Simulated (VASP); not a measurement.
# Band structure of TlBiS₂

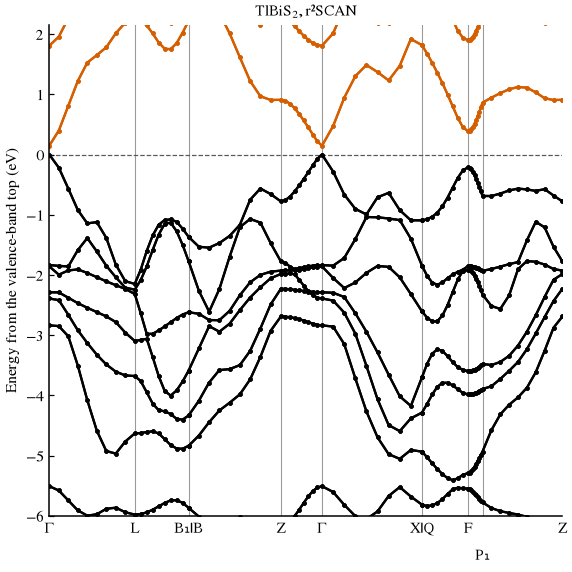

TlBiS₂ in the trigonal space group R3̄m, a = 4.104 Å and c = 21.872 Å. The bands below were taken from an r²SCAN calculation with spin–orbit coupling by VASP (a plane-wave cutoff of 350 eV and 6 × 6 × 6 k-points). Dots are the computed points. Zero is the top of the valence band.

Both band edges lie at Γ on this path. The smallest gap on the path, 0.15 eV, is a vertical one to within 0.01 eV.

Measured cost: 5.7 min on 8 MPI ranks of Intel Xeon 6975P-C (Granite Rapids), shared host (VASP, SCF and bands, r2SCAN, spin-orbit, TlBiS2, 4 atoms, k-mesh 6×6×6, cutoff 350 eV).
